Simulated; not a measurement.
# Charge state 0 of Bi_B in BP (F-43m), part 2 of 2

Aim: the structure, spin and electronic states of Bi_B in BP (F-43m) with charge 0. The model is a cell of 54 host atoms with 1 B taken out and 1 Bi put in.

Plane-wave PAW DFT, r2SCAN; relaxation and single points of a defect supercell.

So far: The starting structure; Relaxing the atoms, r2SCAN.

## Step 2: Relaxing the atoms, r2SCAN (continued)

Level of this step: plane-wave PAW DFT, r2SCAN; relaxation of all atoms of a defect supercell; PAW set soft_1.

The steps of the relaxation:

| step | energy less that of the first step (eV) | largest force component (eV/Å) |
| --- | --- | --- |
| 1 | 0.0000 | 14.2669 |
| 2 | -10.2297 | 5.8819 |
| 3 | -14.9302 | 1.5932 |
| 4 | -15.4170 | 0.2214 |
| 5 | -15.4070 | 0.4558 |
| 6 | -15.4268 | 0.0230 |
| 7 | -15.4270 | 0.0101 |
| 8 | -15.4271 | 0.0045 |
| 9 | -15.4271 | 0.0030 |
| 10 | -15.4271 | 0.0019 |
| 11 | -15.4271 | 0.0009 |
| 12 | -15.4271 | 0.0008 |
| 13 | -15.4271 | 0.0018 |
| 14 | -15.4271 | 0.0024 |
| 15 | -15.4271 | 0.0078 |

Relaxation step 5 was tried and not accepted.

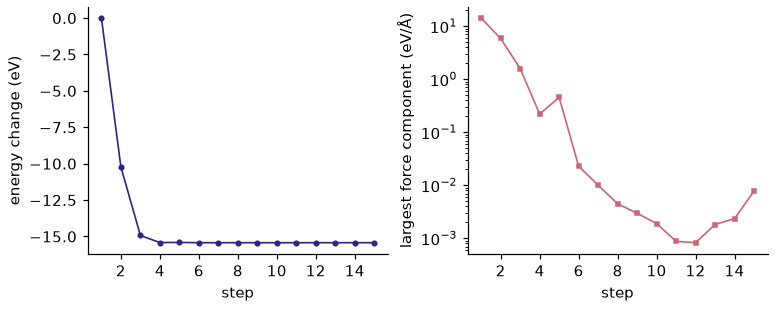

Energy and largest force along the relaxation.

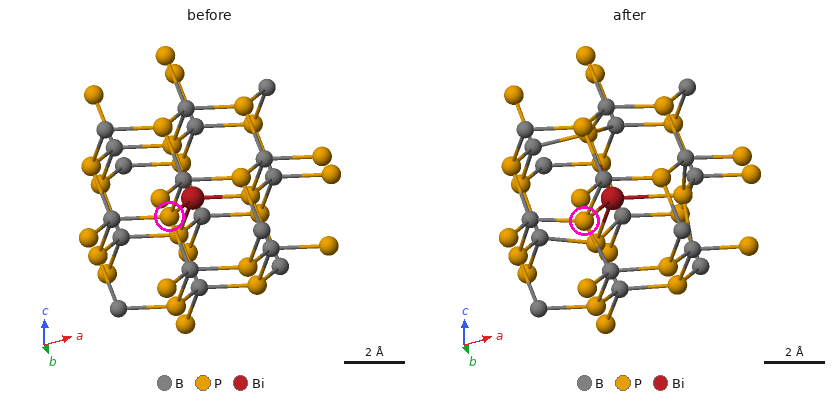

Before and after: the atoms that start within 5 Å of the centre. P22, which moves most, is ringed if it is among them.

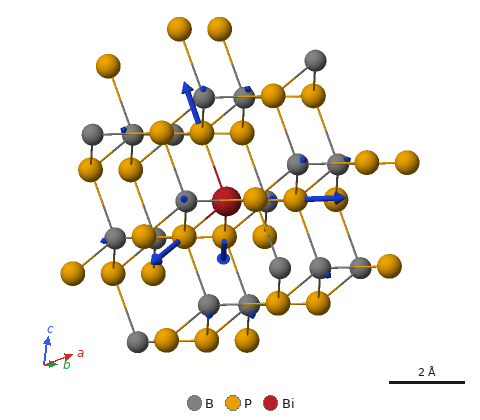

Displacements in the relaxation from the typed sites near the centre, exaggerated, the mean shift taken out; the longest in the cell stands for 0.46 Å.

The atoms that moved most (Å, from the sites as typed, ahead of the random displacement, the mean shift of all atoms taken out):

| atom | dx | dy | dz | length |
| --- | --- | --- | --- | --- |
| P22 | -0.269 | -0.266 | -0.269 | 0.464 |
| P28 | 0.261 | -0.259 | 0.263 | 0.452 |
| P24 | 0.248 | 0.252 | -0.246 | 0.431 |
| P40 | -0.238 | 0.245 | 0.243 | 0.419 |
| B41 | -0.043 | 0.015 | -0.043 | 0.062 |
| B45 | -0.043 | -0.042 | 0.013 | 0.062 |
| B29 | 0.012 | -0.042 | -0.043 | 0.061 |
| B53 | 0.041 | 0.016 | 0.043 | 0.061 |

The largest force component ends at 0.0078 eV/Å, within the tolerance of 0.02 eV/Å. The energy fell by 15.43 eV, counted from the randomly displaced start.

Neighbours of Bi47 at the end:

| atom | distance (Å) |
| --- | --- |
| P40 | 2.398 |
| P24 | 2.403 |
| P28 | 2.409 |
| P22 | 2.413 |
| B29 | 3.249 |
| B45 | 3.254 |
| B35 | 3.254 |
| B51 | 3.259 |
| B25 | 3.259 |
| B41 | 3.263 |
| B9 | 3.267 |
| B53 | 3.273 |
| B37 | 3.274 |
| B5 | 3.277 |
| B43 | 3.282 |
| B11 | 3.286 |

## Step 3: Levels and charges at this geometry

This run also reports how far each state near the gap is spread, and the spin density at the nuclei.

The input, q0_M2.point/input.yaml:

```yaml
crystal:
  checkpoint: "../q0_M2.relax.run"
  host: checkpoint
basis:
  ecutwfc: 500
  xc_grid: 2
hamiltonian:
  xc: r2scan
  pseudopotentials: { kind: paw, paw: { folder: soft_1 } }
kpoints:
  mp_grid: { grid: [2, 2, 2], shift: [0.5, 0.5, 0.5] }
magnetization:
  spin_polarized: true
  initial_magnetization: 2
  spin_locking: { lock_magnetization: hard }
scf:
  occupations: { method: fixed }
  max_iter: 60
output:
  forces: true
  eigenvalues: true
  charged_corrections:
    epsilon: 9.31
    static_epsilon: 9.42
    defect_position: [0.666667, 0.333333, 0.666667]
  eigenstates: { localisation: true }
  populations: true
  efg: {}
  band_densities: [{ bands: [v1, v1] }, { bands: [c1, c1] }]
  write_density: true
  write_potential: true
  volumetric_format: npy
  elf: true
checkpoint:
  read: "../q0_M2.relax.run"
  write: "../q0_M2.point.run"
  compress: false
  write_wavefunctions: false
  write_every: 100000
```

Launch:

```console
$ dft run input.yaml --threads 4 --pin off --max-ram 7536MiB --backend cpu --events-out ev --progress --plain --runs-dir out
```

Numbers of over 12 decimals in the logs are rounded to 6 here.

Output:

```text
[...]
crystal.checkpoint: the structure is that of <dir>, a `relax` run, at its step 15: its result, under r2scan at a charge of 0 e; 54 atoms read, 0 with a starting moment; crystal.structure_sha256 for this input is
Bi: output.efg is read without spin–orbit coupling, which moves field gradients at and beside such atoms by some per cent and up to a factor of two; PAW files take it under magnetization.noncollinear and magnetization.spin_orbit
[...]
Crystal: 54 atoms, lattice volume = 630.129 Å³
Basis set: ecut = 500 eV, 16049 PW (Γ), exchange–correlation on 144×144×144 points (8 copies of the dense FFT grid, shifted against one another)
Bands: 169, of which v1, the nominal top of the filled ones, is band 114 counted from 1 (113 counted from 0)
Symmetry: 1 space group operations
[...]
k-points: 4 of 8 (time reversal used)
[...]
Stability of the state it starts from, as read at its close in the collinear treatment: not read, because the mixer in use, unlike msr1, does not test its closes by its own steps (another_mixer); its run was given moments
Starting moments: Σ|m| = 2 μB on 54 of 54 sites; this step starts from the density that it was given
[...]
SCF iter   1: F=—  HF=-36998.130118 eV  |F-HF|=—  |Δ(HF+E_count)|=         —  Δρ=1.88e-7 (↑1.88e-7 ↓1.77e-7)  dr2=7.18e-10  dr2_τ=2.46e-12  dr2_m=9.88e-12  M=2.000 μB ∫|m|=2.066 μB  β_m=1.20  ethr=1.00e-12  ⟨swp⟩=3.8  Hψ=3200  notcnv=0
[...]
SCF iter   2: F=-36998.130118 eV  HF=-36998.130118 eV  |F-HF|=6.55e-11  |Δ(HF+E_count)|=  1.46e-10  Δρ=1.44e-7 (↑1.44e-7 ↓1.38e-7)  dr2=4.54e-10  dr2_τ=1.35e-12  dr2_m=2.14e-12  M=2.000 μB ∫|m|=2.066 μB  ethr=1.00e-12  ⟨swp⟩=7.4  Hψ=5618  notcnv=0
SCF 1 converged in 2 iterations: F = -36998.130118 eV  dr2 = 4.54e-10
[...]
this state was not tested for a lower state beside it, because the mixer in use, unlike msr1, does not test its closes by its own steps (another_mixer; see scf.mixing.algorithm and scf.lower_state_search)
SCF converged after 2 iterations
Magnetization: 2.0000 μB (115.0000 up, 113.0000 down)
Absolute magnetization: 2.0662 μB (∫|ρ↑−ρ↓|, with the PAW one-centre terms)
[...]
Per-site moments (μB) at R_I (Å): [(0.00761324, 0.807721), (0.00875078, 0.791031), (0.00520894, 0.807798), [... 51 left out ...]
Free energy (F): -36998.130118 eV
[...]
Internal energy: -36998.130118 eV  (E = F + TS)
E sigma→0 (E₀):  -36998.130118 eV
Fermi energy:    11.355702 (↑ 11.779409, ↓ 9.700931) eV
[...]
--- Forces (eV/Å), atoms counted from 1 ---
  atom   1  B      0.00041445    -0.00008747    -0.00060895
  atom   2  P      0.00155907     0.00056669    -0.00282102
  [... 2 atoms left out ...]
  atom   5  B      0.00015710    -0.00012039     0.00072005
  [... 3 atoms left out ...]
  atom   9  B     -0.00002285     0.00134606    -0.00082121
  [... 1 atom left out ...]
  atom  11  B      0.00024576    -0.00354716    -0.00161081
  [... 10 atoms left out ...]
  atom  22  P     -0.00469902    -0.00248915    -0.00107564
  [... 1 atom left out ...]
  atom  24  P      0.00005945    -0.00173585     0.00330900
  atom  25  B      0.00151171     0.00206264     0.00084068
  [... 2 atoms left out ...]
  atom  28  P     -0.00152525     0.00410456    -0.00295892
  [... 8 atoms left out ...]
  atom  37  B      0.00272979     0.00073609    -0.00079231
  [... 2 atoms left out ...]
  atom  40  P     -0.00638936     0.00505827     0.00670980
  [... 6 atoms left out ...]
  atom  47  Bi     0.00525028    -0.00612897    -0.00433642
  [... 7 atoms left out ...]
  max |Σ_I F_I| component: 3.58e-3 eV/Å
--- PAW observables at the nuclei: V_zz in 10²¹ V/m², potentials from the cell's mean, atoms counted from 1 ---
  [... 8 lines on atoms farther from the defect left out ...]
  atom   5  B  V_zz =    -0.350830   η = 0.7132   by run symmetry: allowed
            electrostatic potential = -326.733496 V   contact ρ = 485.121717 e/Å³   contact ρ_s (e/Å³): all electrons +0.128037, valence +0.119913
  [... 6 lines on atoms farther from the defect left out ...]
  atom   9  B  V_zz =    -0.350624   η = 0.6988   by run symmetry: allowed
[...]
atom  11  B  V_zz =    +0.328876   η = 0.9526   by run symmetry: allowed
[...]
atom  22  P  V_zz =    +3.956671   η = 0.0272   by run symmetry: allowed
[...]
atom  24  P  V_zz =    +3.924872   η = 0.0394   by run symmetry: allowed
[...]
atom  25  B  V_zz =    -0.352143   η = 0.6826   by run symmetry: allowed
[...]
atom  28  P  V_zz =    +3.925634   η = 0.0356   by run symmetry: allowed
[...]
atom  37  B  V_zz =    -0.351870   η = 0.7083   by run symmetry: allowed
[...]
atom  40  P  V_zz =    +3.919646   η = 0.0268   by run symmetry: allowed
[...]
atom  47  Bi V_zz =    -5.830102   η = 0.5156   by run symmetry: allowed
[...]
--- Band table (eV; the first three rows and the last of 8) ---
[...]
[... further k-points left out ...]
--- Löwdin populations: 54 sites ---
  site symbol       q [e]    m [muB]
     0      B      3.6491     0.0223
     1      P      4.2716     0.0177
  [... 2 atoms left out ...]
     4      B      3.6735     0.0232
  [... 3 atoms left out ...]
     8      B      3.6702     0.0176
  [... 1 atom left out ...]
    10      B      3.6745     0.0290
  [... 10 atoms left out ...]
    21      P      4.4405     0.1771
  [... 1 atom left out ...]
    23      P      4.4350     0.1436
    24      B      3.6702     0.0172
  [... 2 atoms left out ...]
    27      P      4.4357     0.1615
  [... 8 atoms left out ...]
    36      B      3.6757     0.0269
  [... 2 atoms left out ...]
    39      P      4.4344     0.1328
  [... 6 atoms left out ...]
    46     Bi     14.3426     0.1078
  [... 7 atoms left out ...]
  spilling = 0.009376 (of n_electrons = 228.000000)
--- Band densities, each state counted as filled ---
  window                                       electrons  max residual (eV)  cut levels
  bands: [v1, v1]                    1.000000 + 1.000000             8.1e-6           0
  bands: [c1, c1]                    1.000000 + 1.000000             7.0e-6           0
```

Elapsed: 55 s, on 4 threads of Arm Neoverse V2, shared host; peak memory 3 GiB.

States next to the filling edge at the first k-point, on the run's own zero (eigenstates.tsv). The participation number counts the atoms that a state is spread over, of 54; bands count from 0.

| spin | band | energy (eV) | occupation | participation | largest share on | share |
| --- | --- | --- | --- | --- | --- | --- |
| down | 107 | 8.404 | 1.00 | 43.4 | P42 | 0.04 |
| down | 108 | 8.782 | 1.00 | 38.7 | P40 | 0.06 |
| down | 109 | 8.803 | 1.00 | 38.3 | P28 | 0.06 |
| down | 110 | 8.888 | 1.00 | 44.8 | Bi47 | 0.05 |
| down | 111 | 9.677 | 1.00 | 41.9 | Bi47 | 0.06 |
| down | 112 | 9.701 | 1.00 | 40.3 | Bi47 | 0.06 |
| down | 113 | 10.932 | 0.00 | 25.8 | P28 | 0.09 |
| down | 114 | 11.509 | 0.00 | 46.4 | Bi47 | 0.05 |
| down | 115 | 11.511 | 0.00 | 46.5 | Bi47 | 0.05 |
| down | 116 | 11.830 | 0.00 | 50.0 | P40 | 0.03 |
| down | 117 | 11.831 | 0.00 | 49.9 | P24 | 0.03 |
| up | 109 | 8.744 | 1.00 | 39.2 | P28 | 0.06 |
| up | 110 | 8.829 | 1.00 | 47.9 | Bi47 | 0.05 |
| up | 111 | 9.636 | 1.00 | 44.0 | Bi47 | 0.05 |
| up | 112 | 9.649 | 1.00 | 43.0 | Bi47 | 0.05 |
| up | 113 | 10.555 | 1.00 | 21.3 | P28 | 0.10 |
| up | 114 | 11.361 | 1.00 | 39.4 | Bi47 | 0.07 |
| up | 115 | 11.408 | 0.00 | 41.3 | Bi47 | 0.06 |
| up | 116 | 11.707 | 0.00 | 38.4 | Bi47 | 0.08 |
| up | 117 | 11.751 | 0.00 | 50.0 | P28 | 0.03 |
| up | 118 | 11.764 | 0.00 | 49.6 | P40 | 0.04 |
| up | 119 | 11.811 | 0.00 | 49.7 | P22 | 0.04 |

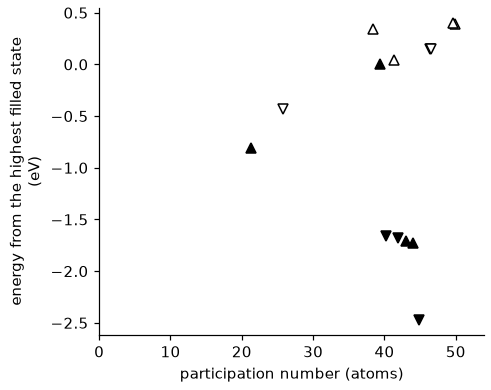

States next to the filling edge at the first k-point: energy against spread. Filled marks are occupied, open marks empty; triangles up and down are the spins.

Under r2SCAN at the first k-point of a 2×2×2 shifted mesh, the highest filled state is spin up, spread over 39 of 54 atoms, and the lowest empty one, 0.43 eV below it, is spin down, spread over 26 of 54 atoms.

Valence electrons by atom (Löwdin), nearest atoms first, with the excess over far atoms of the same element, which can also hold differences between inequivalent host sites (the log counts sites from 0):

| atom | distance from the centre (Å) | electrons | excess |
| --- | --- | --- | --- |
| Bi47 | 0.03 | 14.343 | - |
| P40 | 2.38 | 4.434 | 0.151 |
| P24 | 2.39 | 4.435 | 0.151 |
| P28 | 2.42 | 4.436 | 0.152 |
| P22 | 2.43 | 4.440 | 0.157 |
| B5 | 3.26 | 3.673 | 0.031 |
| B37 | 3.26 | 3.676 | 0.033 |
| B9 | 3.26 | 3.670 | 0.027 |

The largest moments in the atoms' spheres: P22 0.06, P28 0.05, Bi47 0.05, P24 0.05, P40 0.05, B41 0.01 μB.

Contact couplings A = (2/3) μ0 ge μB gN μN ρs / (2S h), for each element's most abundant magnetic isotope:

| atom | isotope | distance from the centre (Å) | contact spin density (e/Å³) | A (MHz) |
| --- | --- | --- | --- | --- |
| Bi47 | 209Bi | 0.03 | 81.2 | 4397.5 |
| P22 | 31P | 2.43 | 0.838 | 112.4 |
| P28 | 31P | 2.42 | 0.650 | 87.2 |
| P24 | 31P | 2.39 | 0.583 | 78.3 |
| P40 | 31P | 2.38 | 0.548 | 73.6 |
| P2 | 31P | 4.94 | 0.532 | 71.4 |
| P34 | 31P | 4.94 | 0.479 | 64.3 |
| P20 | 31P | 4.94 | 0.444 | 59.6 |
| P4 | 31P | 4.94 | 0.412 | 55.3 |
| P16 | 31P | 4.94 | 0.410 | 55.0 |

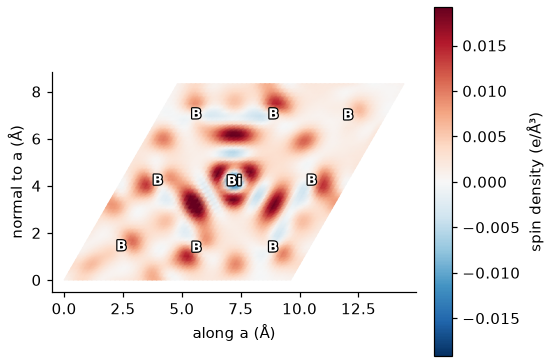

Spin density in the ac plane at fractional y = 0.333, through the centre, with atoms of B and Bi within 0.45 Å of it.

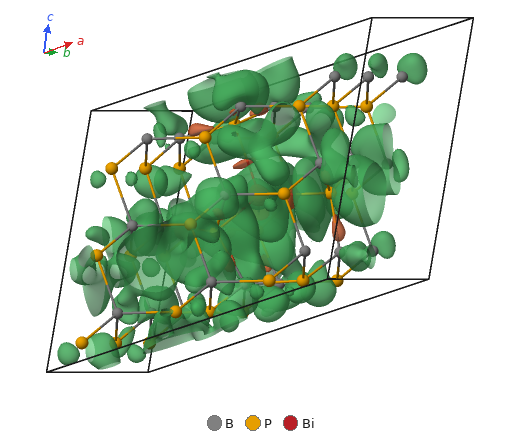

Surfaces of spin density = ±0.0048 e/Å³, which hold about 50 % of the integral of its size. The two colours are the two signs.

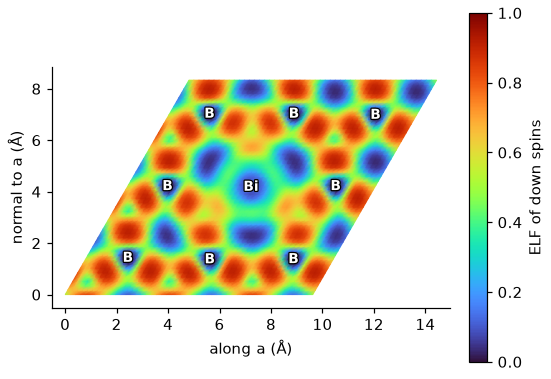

ELF of down spins in the ac plane at fractional y = 0.333, through the centre, with atoms of B and Bi within 0.45 Å of it. It is the smooth field of the valence electrons, not physical close to the nuclei.

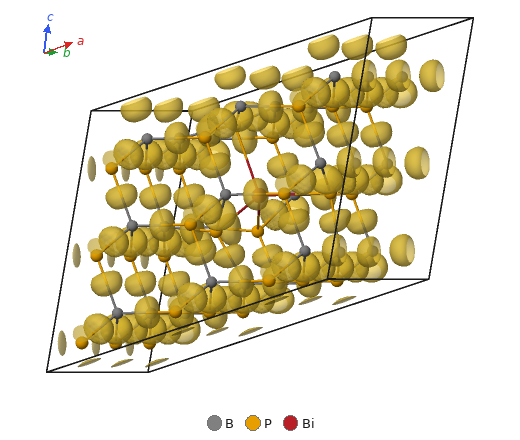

Surface of ELF of down spins = 0.85.

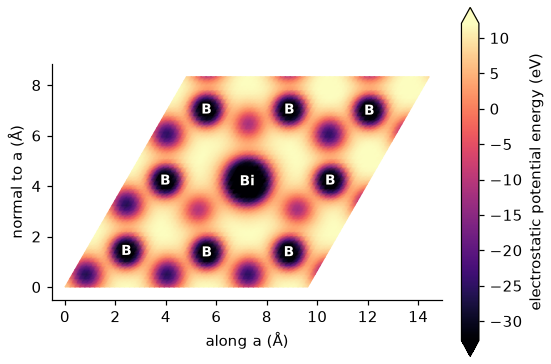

Electrostatic potential energy in the ac plane at fractional y = 0.333, through the centre, with atoms of B and Bi within 0.45 Å of it. With pseudopotentials it is smooth inside the atoms' cores, unlike the true potential.

From the caveats of place-levels on the r2SCAN run of this state at a 2×2×2 shifted mesh, each cut to its opening words:

- charge 0 (2 μB): its moments are held at its close (magnetization.spin_locking), by a field of 0.347 eV a Bohr magneton, and its energy and levels are of the state that this [...]
- charge 0 (2 μB): filled levels lie above empty ones at the fixed electron count
- charge 0 (2 μB): flagged: stability check not made

## Step 4: Results

```
charge                                                                 : 0
total moment                                                           : 2.00 μB, locked in the input
energy over the lowest state of this charge, uncorrected               : 0.76 eV
energy gained in the first finished relaxation of this state as set up : 15.43 eV, from the randomly displaced start
largest displacement from the ideal sites                              : 0.46 Å
neighbours of Bi47                                                     : P 2.40, P 2.40, P 2.41, P 2.41, B 3.25, B 3.25, B 3.25, B 3.26, B 3.26, B 3.26, B 3.27, B 3.27, B 3.27, B 3.28 Å
move of Bi47 off its site                                              : 0.02 Å
highest filled state at the first k-point                              : spin up, spread over 39 of 54 atoms
lowest empty state at the first k-point                                : 0.43 eV below it, spin down, spread over 26 of 54 atoms
```

What this shows: At charge 0 the cell relaxes by 15.43 eV from its start (a figure that depends in part on that start) in its first finished relaxation; after the last one (r2SCAN) atoms stand up to 0.46 Å from the ideal sites; at the first k-point the highest filled state is spread over 39 of 54 atoms and the lowest empty one lies 0.43 eV below it. place-levels (r2SCAN) holds charge 0 at 0 μB (lowest) and 2 μB (0.76 eV over the lowest), and puts (+1/0) at 0.90 eV and (0/−1) at 1.50 eV (with band filling) above the valence top, with a gap of 1.41 eV. Another run of this charge, with another spin or start, lies 0.76 eV lower under r2SCAN at a 2×2×2 shifted mesh, so this is not the ground state. The energy fell by 15.427 eV from the randomly displaced start; against the sites as typed, P22 ends farthest off, by 0.46 Å, once the mean shift is taken out. Under r2SCAN the spin or a carrier reads as spread out; as far as it is, those hyperfine couplings shrink as the cell grows and aren't those of a centre alone. Limits: r2SCAN makes the gap too small and tends to spread out bound carriers; spin–orbit coupling, which can matter with heavy atoms, is left out.

[Logs are printed without paths, hosts, clocks, repeated set-up lines and the standing remarks that a program may print on its own settings, such as how far it seeks lower states.]

[Hosts, paths, dates, database ids (printed as entryN), source tags and the programs' standing remarks are cut or masked in the printed files.]

[A defect's name tells the site on which it was built; relaxed atoms can leave that site.]

[For some hosts the program warned that the k-mesh of the response run may be too coarse for force constants and the static dielectric constant; such warnings are not shown here.]
